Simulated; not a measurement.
# Thermal expansion of SiC

Moissanite 3C (SiC), cubic, space group F4̄3m (No. 216); a = 4.329 Å. Computed with LDA phonons from the program in the quasi-harmonic approximation.

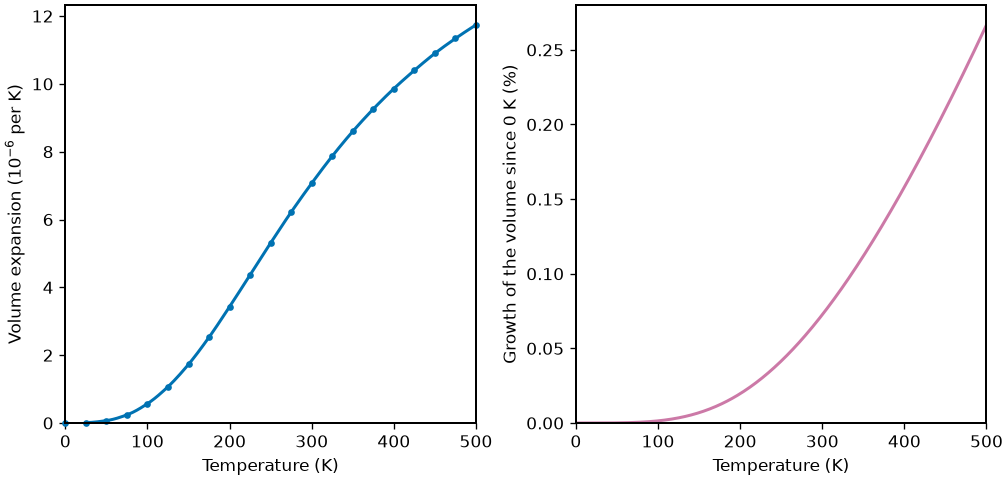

At 300 K the volume grows by 7.1 × 10⁻⁶ per kelvin, which is 2.4 × 10⁻⁶ for a length. From 0 to 500 K the volume grows by 0.27 % in all. The quasi-harmonic approximation behind this lets the phonons depend on the volume and on nothing else, which fails near melting.

The run (DFPT phonons, LDA, SiC, 2 atoms, k-mesh 12×12×12, cutoff 420 eV, q-mesh 4×4×4) took 48 s on 4 threads of Arm Neoverse V2, shared host.
